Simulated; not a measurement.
# LiMnP2O7: paramagnetic NMR shifts

Wanted: contact shifts and dipolar anisotropies of 7Li, 31P and 17O in paramagnetic LiMnP2O7 at 340 K.

Calculated with an electronic-structure code; DFT, PBEsol+U, plane-wave PAW, default files (PAW set soft_2), collinear spin, scalar-relativistic.

### Step 1. The starting structure

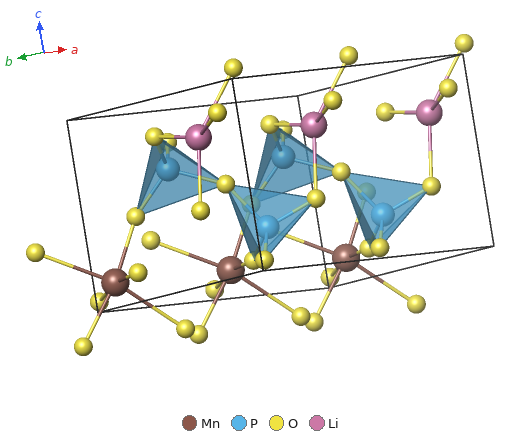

Start, viewed from a free direction; manganese brown, phosphorus blue, oxygen yellow, lithium pink. Some periodic images of atoms are drawn too.

The cell is a computed entry of the Materials Project; it need not be the form that is stable at ambient conditions. The run's cell holds 22 atoms, a multiple of the primitive cell, so that one ion can be reversed against another. The atoms were relaxed beforehand at this level of theory at fixed cell, with all moments parallel.

### Step 2. Saturated spin state

With all Mn moments parallel, the spin density at each nucleus is that of the fully magnetised paramagnet. A Hubbard U holds the open shell closer to the ion than the plain functional does, which changes how much spin reaches the ligands.

Contents of input.yaml:

```yaml
crystal:
  lattice:
    - [9.1840937, 0.0, 0.0]
    - [-1.01102366, 5.20735856, 0.0]
    - [-1.00679802, -1.17250635, 5.07587485]
  atoms:
    - { symbol: Mn, position: [5.62239e-05, 0.8708938212, 0.1290439038], spin: 4.0 }
    - { symbol: Mn, position: [0.5000562239, 0.8708938212, 0.1290439038], spin: 4.0 }
    - { symbol: P, position: [0.2044299685, 0.7367700267, 0.6622314334] }
    - { symbol: P, position: [0.7044299685, 0.7367700267, 0.6622314334] }
    - { symbol: P, position: [0.2955789217, 0.3378277466, 0.2633663338] }
    - { symbol: P, position: [0.7955789217, 0.3378277466, 0.2633663338] }
    - { symbol: O, position: [0.1346158213, 0.8738729976, 0.4550630289] }
    - { symbol: O, position: [0.6346158213, 0.8738729976, 0.4550630289] }
    - { symbol: O, position: [0.3652671068, 0.5451742431, 0.1261697405] }
    - { symbol: O, position: [0.8652671068, 0.5451742431, 0.1261697405] }
    - { symbol: O, position: [0.358284684, 0.923800985, 0.8240911338] }
    - { symbol: O, position: [0.858284684, 0.923800985, 0.8240911338] }
    - { symbol: O, position: [0.1417801195, 0.1757776656, 0.0762660124] }
    - { symbol: O, position: [0.6417801195, 0.1757776656, 0.0762660124] }
    - { symbol: O, position: [0.4036718859, 0.175745899, 0.3625283398] }
    - { symbol: O, position: [0.9036718859, 0.175745899, 0.3625283398] }
    - { symbol: O, position: [0.0963228759, 0.6374178127, 0.8244126585] }
    - { symbol: O, position: [0.5963228759, 0.6374178127, 0.8244126585] }
    - { symbol: O, position: [0.249909564, 0.4771194318, 0.5228102163] }
    - { symbol: O, position: [0.749909564, 0.4771194318, 0.5228102163] }
    - { symbol: Li, position: [0.5000828286, 0.2507473706, 0.7488681988] }
    - { symbol: Li, position: [1.0000828286, 0.2507473706, 0.7488681988] }
magnetization:
  spin_polarized: true
kpoints:
  mp_grid: { grid: [3, 5, 5] }
scf:
  lower_state_search: "off"
  occupations: { method: fermi_dirac, width: 0.02 }
hamiltonian:
  xc: pbesol
  hubbard: [{ species: Mn, l: d, u_eff: 3.9 }]
output:
  efg:
    contact_densities: true
    quadrupole_moments_barn: { Mn: 0.33, O: -0.02558, Li: -0.0401 }
  forces: false
  write_density: true
  write_potential: true
  elf: true
  volumetric_format: npy
```

The run is started by

```bash
$ dft run input.yaml --threads 4 --pin off --max-ram 16384MiB --backend cpu --events-out ev --progress --plain --runs-dir out
```

Numbers of over 12 decimals in the logs are rounded to 6 here.

Output:

```text
[a pick of lines, long numbers rounded; other set-up, energy and force rows are left out]
Functional definition: PBEsol
Crystal: 22 atoms, lattice volume = 242.753 Å³
Basis set: ecut = 420 eV, 4741 PW (Γ)
Symmetry: 2 space group operations
Magnetic group: BNS 1.1 (UNI 1), of the structure as read, at distance tolerance 6.2e-5 Å
k-points: 38 of 75 (time reversal used)
Functional: x = pbesol(κ = 0.804, μ = 0.123457), c = pbesol(β = 0.046)
SCF iter   1: F=—  HF=-18991.266398 eV  |F-HF|=—  |Δ(HF+E_count)|=         —  Δρ=2.63e-1 (↑1.15e-1 ↓2.63e-1)  dr2=4.51e2  dr2_m=1.45e1  M=3.827 μB ∫|m|=4.194 μB  β_m=0.30  ethr=3.10e-3  ⟨swp⟩=7.1  Hψ=32917  notcnv=0  defer=201
preconditioner: auto → Kerker (q_TF=auto, 2.489 Å⁻¹)  [metal: Δε(μ)=0.001 eV  Ē_g=15.346 eV  σ=0.020 eV  W_gap=0.01  n_scr=58 (ndim 8)  ℏωp=26.1 eV  f_vac=0.003  D(μ)=17.92/eV (n_scr^D=196)]
SCF iter   2: F=—  HF=-18972.149880 eV  |F-HF|=—  |Δ(HF+E_count)|=    1.91e1  Δρ=7.77e-2 (↑7.77e-2 ↓7.51e-2)  dr2=3.71e1  dr2_m=8.80e-1  M=8.000 μB ∫|m|=8.426 μB  β_m=0.30  ethr=3.10e-3  ⟨swp⟩=5.1  Hψ=21922  notcnv=0  defer=1208
preconditioner: auto → Resta (q_TF=auto, 2.489 Å⁻¹)  ε∞=3.6  [insulator: Δε(μ)=0.583 eV  Ē_g=16.061 eV  σ=0.020 eV  W_gap=1.00  n_scr=58 (ndim 8)  ℏωp=26.1 eV  f_vac=0.000  D(μ)=0.00/eV (n_scr^D=0)  ε∞_Penn≈3.6]
SCF iter   3: F=—  HF=-18965.254330 eV  |F-HF|=—  |Δ(HF+E_count)|=    6.90e0  Δρ=4.55e-2 (↑3.91e-2 ↓4.55e-2)  dr2=1.05e1  dr2_m=5.37e-1  M=8.000 μB ∫|m|=8.552 μB  β_m=0.30  ethr=3.10e-3  ⟨swp⟩=3.6  Hψ=15024  notcnv=0  defer=1348
SCF iter   4: F=—  HF=-18963.840566 eV  |F-HF|=—  |Δ(HF+E_count)|=    1.41e0  Δρ=2.53e-2 (↑2.12e-2 ↓2.53e-2)  dr2=2.34e0  dr2_m=4.21e-1  M=8.000 μB ∫|m|=8.666 μB  β_m=0.41  ethr=3.10e-3  ⟨swp⟩=3.1  Hψ=14629  notcnv=0  defer=1400
SCF iter   5: F=—  HF=-18964.081174 eV  |F-HF|=—  |Δ(HF+E_count)|=   2.41e-1  Δρ=1.33e-2 (↑1.03e-2 ↓1.33e-2)  dr2=5.65e-1  dr2_m=1.04e-1  M=8.000 μB ∫|m|=8.669 μB  β_m=0.56  ethr=1.67e-3  ⟨swp⟩=3.4  Hψ=12486  notcnv=0  defer=1400
SCF iter   6: F=—  HF=-18964.293365 eV  |F-HF|=—  |Δ(HF+E_count)|=   2.12e-1  Δρ=2.45e-3 (↑2.45e-3 ↓2.43e-3)  dr2=4.85e-2  dr2_m=2.28e-3  M=8.000 μB ∫|m|=8.666 μB  β_m=0.60  ethr=4.04e-4  ⟨swp⟩=3.4  Hψ=12107  notcnv=0  defer=1400
SCF iter   7: F=—  HF=-18964.295857 eV  |F-HF|=—  |Δ(HF+E_count)|=   2.49e-3  Δρ=1.41e-3 (↑1.41e-3 ↓9.27e-4)  dr2=1.16e-2  dr2_m=8.08e-4  M=8.000 μB ∫|m|=8.647 μB  β_m=0.65  ethr=3.47e-5  ⟨swp⟩=3.0  Hψ=12150  notcnv=0  defer=1399
SCF iter   8: F=—  HF=-18964.298558 eV  |F-HF|=—  |Δ(HF+E_count)|=   2.70e-3  Δρ=5.72e-4 (↑3.81e-4 ↓5.72e-4)  dr2=2.19e-3  dr2_m=9.52e-5  M=8.000 μB ∫|m|=8.640 μB  β_m=0.82  ethr=8.25e-6  ⟨swp⟩=2.5  Hψ=10040  notcnv=0  defer=1399
SCF iter   9: F=—  HF=-18964.300053 eV  |F-HF|=—  |Δ(HF+E_count)|=   1.50e-3  Δρ=3.61e-4 (↑3.61e-4 ↓3.41e-4)  dr2=1.00e-3  dr2_m=5.96e-6  M=8.000 μB ∫|m|=8.633 μB  β_m=0.75  ethr=1.57e-6  ⟨swp⟩=3.1  Hψ=11797  notcnv=0  defer=1399
SCF iter  10: F=—  HF=-18964.300086 eV  |F-HF|=—  |Δ(HF+E_count)|=   3.28e-5  Δρ=1.22e-4 (↑1.22e-4 ↓6.70e-5)  dr2=5.97e-5  dr2_m=3.03e-6  M=8.000 μB ∫|m|=8.630 μB  β_m=0.78  ethr=7.18e-7  ⟨swp⟩=2.1  Hψ=10902  notcnv=0  defer=1399
SCF iter  11: F=—  HF=-18964.300370 eV  |F-HF|=—  |Δ(HF+E_count)|=   2.83e-4  Δρ=6.19e-5 (↑6.19e-5 ↓3.43e-5)  dr2=1.57e-5  dr2_m=9.72e-7  M=8.000 μB ∫|m|=8.629 μB  β_m=0.78  ethr=4.26e-8  ⟨swp⟩=2.6  Hψ=10861  notcnv=0  defer=1399
SCF iter  12: F=—  HF=-18964.300371 eV  |F-HF|=—  |Δ(HF+E_count)|=   1.04e-6  Δρ=2.11e-5 (↑2.11e-5 ↓1.61e-5)  dr2=2.20e-6  dr2_m=6.11e-8  M=8.000 μB ∫|m|=8.629 μB  β_m=0.80  ethr=1.12e-8  ⟨swp⟩=2.0  Hψ=11176  notcnv=0  defer=1399
SCF iter  13: F=—  HF=-18964.300372 eV  |F-HF|=—  |Δ(HF+E_count)|=   1.34e-6  Δρ=1.24e-5 (↑1.24e-5 ↓5.93e-6)  dr2=6.49e-7  dr2_m=3.13e-8  M=8.000 μB ∫|m|=8.629 μB  β_m=0.77  ethr=1.57e-9  ⟨swp⟩=2.4  Hψ=11038  notcnv=0  defer=1399
SCF iter  14: F=-18964.300372 eV  HF=-18964.300372 eV  |F-HF|=1.70e-8  |Δ(HF+E_count)|=   9.93e-8  Δρ=2.91e-6 (↑2.89e-6 ↓2.91e-6)  dr2=6.58e-8  dr2_m=8.46e-10  M=8.000 μB ∫|m|=8.629 μB  ethr=7.14e-11  ⟨swp⟩=14.5  Hψ=44884  notcnv=0
SCF 1 converged in 14 iterations: F = -18964.300372 eV  dr2 = 6.58e-8
SCF converged after 14 iterations
Magnetization: 8.0000 μB (74.0000 up, 66.0000 down)
Absolute magnetization: 8.6470 μB (∫|ρ↑−ρ↓|, with the PAW one-centre terms)
Per-site moments (μB) at R_I (Å): [(3.379772, 0.791956), (3.379772, 0.791956), (0.00390451, 0.624603), (0.00390451, 0.624603), (0.00390044, 0.624533), (0.00390044, 0.624533), (-0.012749, 0.632032), (-0.012749, 0.632032), (-0.012789, 0.631980), (-0.012789, 0.631980), (-0.027490, 0.641107), (-0.027490, 0.641107), (-0.027691, 0.641185), (-0.027691, 0.641185), (0.025861, 0.624533), (0.025861, 0.624533), (0.025886, 0.624603), (0.025886, 0.624603), (0.00804122, 0.663395), (0.00804122, 0.663395), (0.000429306, 0.827706), (0.000429306, 0.827706)]
Free energy (F): -18964.300372 eV
Fermi energy:    5.312446 eV
--- PAW observables at the nuclei: V_zz in 10²¹ V/m², potentials from the cell's mean, atoms counted from 1 ---
  atom   1  Mn V_zz =    -3.962660   η = 0.0822   by run symmetry: allowed   C_q = -31.6195 MHz
[...]
atom   4  P  V_zz =    +5.282281   η = 0.4446   by run symmetry: allowed
            electrostatic potential = -1488.911953 V   contact ρ = 15949.556635 e/Å³   contact ρ_s (e/Å³): all electrons +0.267748, valence +0.262744
  atom   5  P  V_zz =    +5.273108   η = 0.4497   by run symmetry: allowed
            electrostatic potential = -1488.911139 V   contact ρ = 15949.553871 e/Å³   contact ρ_s (e/Å³): all electrons +0.267340, valence +0.262349
  atom   6  P  V_zz =    +5.273108   η = 0.4497   by run symmetry: allowed
            electrostatic potential = -1488.911139 V   contact ρ = 15949.553871 e/Å³   contact ρ_s (e/Å³): all electrons +0.267340, valence +0.262349
  atom   7  O  V_zz =   +11.515111   η = 0.2760   by run symmetry: allowed   C_q = -7.1223 MHz
            electrostatic potential = -620.153368 V   contact ρ = 2141.844051 e/Å³   contact ρ_s (e/Å³): all electrons -0.110147, valence -0.130916
  atom   8  O  V_zz =   +11.515111   η = 0.2760   by run symmetry: allowed   C_q = -7.1223 MHz
            electrostatic potential = -620.153368 V   contact ρ = 2141.844051 e/Å³   contact ρ_s (e/Å³): all electrons -0.110147, valence -0.130916
  atom   9  O  V_zz =   +11.509264   η = 0.2748   by run symmetry: allowed   C_q = -7.1187 MHz
            electrostatic potential = -620.151807 V   contact ρ = 2141.841841 e/Å³   contact ρ_s (e/Å³): all electrons -0.113167, valence -0.133908
  atom  10  O  V_zz =   +11.509264   η = 0.2748   by run symmetry: allowed   C_q = -7.1187 MHz
            electrostatic potential = -620.151807 V   contact ρ = 2141.841841 e/Å³   contact ρ_s (e/Å³): all electrons -0.113167, valence -0.133908
  atom  11  O  V_zz =   +10.067867   η = 0.6452   by run symmetry: allowed   C_q = -6.2272 MHz
            electrostatic potential = -620.122399 V   contact ρ = 2142.549034 e/Å³   contact ρ_s (e/Å³): all electrons +0.072161, valence +0.012005
  atom  12  O  V_zz =   +10.067867   η = 0.6452   by run symmetry: allowed   C_q = -6.2272 MHz
            electrostatic potential = -620.122399 V   contact ρ = 2142.549034 e/Å³   contact ρ_s (e/Å³): all electrons +0.072161, valence +0.012005
  atom  13  O  V_zz =   +10.066847   η = 0.6480   by run symmetry: allowed   C_q = -6.2266 MHz
            electrostatic potential = -620.118691 V   contact ρ = 2142.548868 e/Å³   contact ρ_s (e/Å³): all electrons +0.069361, valence +0.008870
  atom  14  O  V_zz =   +10.066847   η = 0.6480   by run symmetry: allowed   C_q = -6.2266 MHz
            electrostatic potential = -620.118691 V   contact ρ = 2142.548868 e/Å³   contact ρ_s (e/Å³): all electrons +0.069361, valence +0.008870
  atom  15  O  V_zz =    +9.139045   η = 0.3623   by run symmetry: allowed   C_q = -5.6527 MHz
            electrostatic potential = -620.839191 V   contact ρ = 2142.850939 e/Å³   contact ρ_s (e/Å³): all electrons +0.531048, valence +0.568528
  atom  16  O  V_zz =    +9.139045   η = 0.3623   by run symmetry: allowed   C_q = -5.6527 MHz
            electrostatic potential = -620.839191 V   contact ρ = 2142.850939 e/Å³   contact ρ_s (e/Å³): all electrons +0.531048, valence +0.568528
  atom  17  O  V_zz =    +9.139387   η = 0.3640   by run symmetry: allowed   C_q = -5.6529 MHz
            electrostatic potential = -620.839475 V   contact ρ = 2142.848820 e/Å³   contact ρ_s (e/Å³): all electrons +0.531879, valence +0.569384
  atom  18  O  V_zz =    +9.139387   η = 0.3640   by run symmetry: allowed   C_q = -5.6529 MHz
            electrostatic potential = -620.839475 V   contact ρ = 2142.848820 e/Å³   contact ρ_s (e/Å³): all electrons +0.531879, valence +0.569384
  atom  19  O  V_zz =   +14.179595   η = 0.2870   by run symmetry: allowed   C_q = -8.7704 MHz
            electrostatic potential = -619.256217 V   contact ρ = 2140.795422 e/Å³   contact ρ_s (e/Å³): all electrons +0.146387, valence +0.158430
  atom  20  O  V_zz =   +14.179595   η = 0.2870   by run symmetry: allowed   C_q = -8.7704 MHz
            electrostatic potential = -619.256217 V   contact ρ = 2140.795422 e/Å³   contact ρ_s (e/Å³): all electrons +0.146387, valence +0.158430
  atom  21  Li V_zz =    +0.248646   η = 0.2575   by run symmetry: allowed   C_q = -0.2411 MHz
            electrostatic potential = -168.707409 V   contact ρ = 92.890410 e/Å³   contact ρ_s (e/Å³): all electrons +0.007861, valence +0.007735
  atom  22  Li V_zz =    +0.248646   η = 0.2575   by run symmetry: allowed   C_q = -0.2411 MHz
            electrostatic potential = -168.707409 V   contact ρ = 92.890410 e/Å³   contact ρ_s (e/Å³): all electrons +0.007861, valence +0.007735
--- Band table (eV; the first three rows and the last of 76) ---
  k-point 0 ↑: bands = ["-76.2930", "-76.2930", "-45.2231", "-45.2230", "-45.2203", "-45.2203", "-44.8502", "-44.8502", "-37.3602", "-37.3602", "-16.3688", "-16.2287", "-14.8562", "-14.8232", "-13.8761", "-13.7259", "-13.3670", "-12.9933", "-12.9905", "-12.9592", "-12.9430", "-12.8469", "-12.7293", "-12.7053", "-5.2861", "-5.1880", "-3.5353", "-2.2935", "-2.1876", "-2.1576", "-1.5826", "-1.5134", "-1.0525", "-0.9963" [...]
  k-point 1 ↑: bands = ["-76.2930", "-76.2930", "-45.2231", "-45.2230", "-45.2203", "-45.2203", "-44.8502", "-44.8502", "-37.3602", "-37.3602", "-16.3243", "-16.2027", "-14.9330", "-14.9298", "-13.8105", "-13.6987", "-13.3207", "-13.0208", "-12.9830", "-12.9746", "-12.9182", "-12.8360", "-12.7347", "-12.7300", "-5.2727", "-5.2543", "-3.3519", "-2.6929", "-2.1490", "-2.0861", "-1.5709", "-1.4789", "-1.0283", "-0.9837" [...]
  k-point 2 ↑: bands = ["-76.2930", "-76.2930", "-45.2231", "-45.2230", "-45.2204", "-45.2204", "-44.8502", "-44.8502", "-37.3602", "-37.3602", "-16.2409", "-16.1557", "-15.0975", "-15.0527", "-13.7152", "-13.6669", "-13.2277", "-13.0699", "-13.0131", "-12.9730", "-12.8634", "-12.8113", "-12.7864", "-12.7487", "-5.3462", "-5.2513", "-3.0643", "-3.0360", "-2.1964", "-2.0159", "-1.5257", "-1.4304", "-0.9933", "-0.9570" [...]
  k-point 37 ↓: bands = ["-71.9864", "-71.9864", "-41.2228", "-41.2227", "-41.2156", "-41.2156", "-40.1860", "-40.1859", "-37.3590", "-37.3589", "-16.2324", "-16.1642", "-15.0543", "-15.0045", "-13.6944", "-13.6648", "-13.3161", "-13.0347", "-12.9839", "-12.9379", "-12.8728", "-12.8014", "-12.6985", "-12.6501", "-5.3235", "-5.1849", "-2.9634", "-2.5822", "-1.9370", "-1.6916", "-1.1448", "-1.1069", "-0.7141", "-0.4742 [...]
Occupation matrices written to <dir>
```

Elapsed: 1.8 min, on 4 threads of Arm Neoverse V1, shared host; peak memory 1.9 GiB; 7 min of CPU time.

The cell holds 8.00 μB on 2 Mn, so S = 2.00. The contact field is B = (2μ₀/3) μB ρ_s, 7.769 T for 1 e/Å³, and A_iso = γB/(2πS) sums over all ions. The valence part leaves out the polarisation of the shells that the files keep in the core (H has none; for Li and Na most or all inner electrons count as valence):

```csv
site,atom,atoms in cell,links to Mn,field (T),valence part (T),A_iso (MHz)
Li,21,2,3 Mn through links of 99° (2) and 111° (2),0.0611,0.0601,0.505
P,3,4,3 Mn through links of 128° (2) and 152° (1),2.08,2.04,17.9
O(1),7,4,bonded to 1 Mn at 1.92 Å,-0.856,-1.02,2.47
O(2),11,2,bonded to 1 Mn at 1.97 Å,0.561,0.0933,-1.62
O(3),13,2,bonded to 1 Mn at 1.97 Å,0.539,0.0689,-1.56
O(4),15,4,bonded to 1 Mn at 2.27 Å,4.13,4.42,-11.9
O(5),19,2,no Mn within 3.2 Å,1.14,1.23,-3.28
```

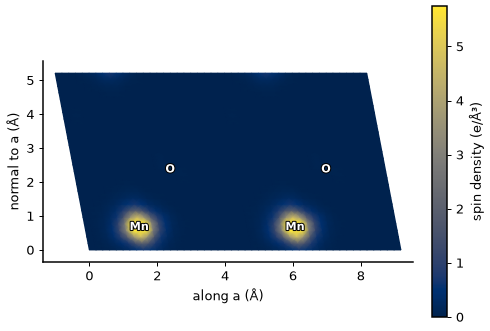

Spin density in the ac plane at fractional y = 0.871, with atoms of Mn and O within 0.2 Å of it. The map starts off the cell's origin, so that atoms lie inside it.

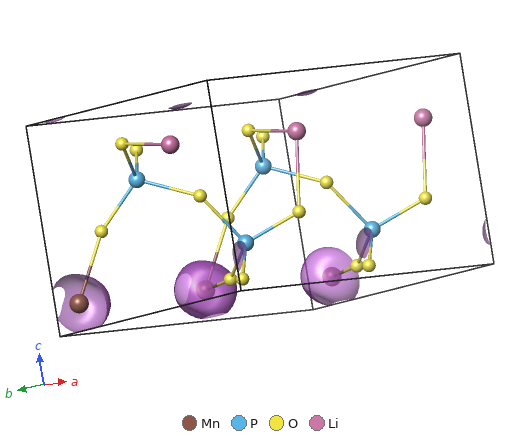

Surface of spin density = 0.51 e/Å³, which holds about 70 % of the integral of its size.

[end of part 1 of 2]

[Logs are printed without paths, hosts, clocks, repeated set-up lines and the standing remarks that a program may print on its own settings, such as how far it seeks lower states.]

[Hosts, paths, dates, database ids (printed as entryN), source tags and the programs' standing remarks are cut or masked in the printed files.]
